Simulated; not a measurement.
# Bands of La₂O₃ along high-symmetry lines

La₂O₃, trigonal, space group P3̄m1 (No. 164), with a = 3.931 Å and c = 6.112 Å. The plot shows bands taken from an LDA calculation by the program (a plane-wave cutoff of 420 eV and 6 × 6 × 4 k-points). Dots are the computed points. Zero is the top of the valence band.

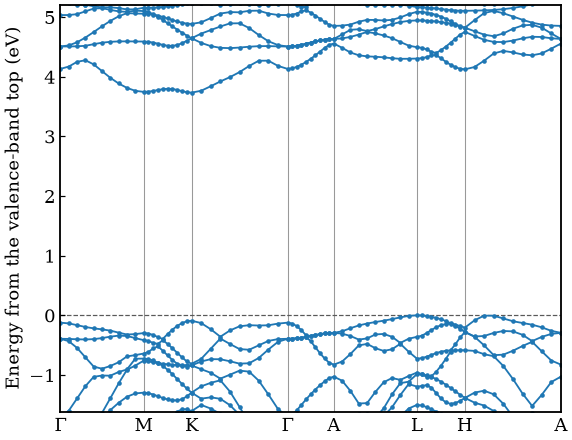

## Questions

1. Where on the path is the highest filled state?
2. Where is the bottom of the conduction band?
3. Is the gap on this path direct, and how large is it?

## Answers

1. At L. Another maximum, between H and A (about 20 % of the way from H), lies only 5 meV lower.
2. At K. Another minimum, at M, lies only 13 meV higher.
3. Indirect, 3.73 eV; the smallest vertical gap is 3.82 eV.

Gaps from LDA tend to fall short of measured ones, often by a third or more.

The run (SCF and bands, LDA, La2O3, 5 atoms, k-mesh 6×6×4, cutoff 420 eV) took 11 s on 1 × NVIDIA H100 80GB HBM3 (shared by up to 4 runs) with 3 threads of AMD EPYC 7R13 (Zen 3), shared host.
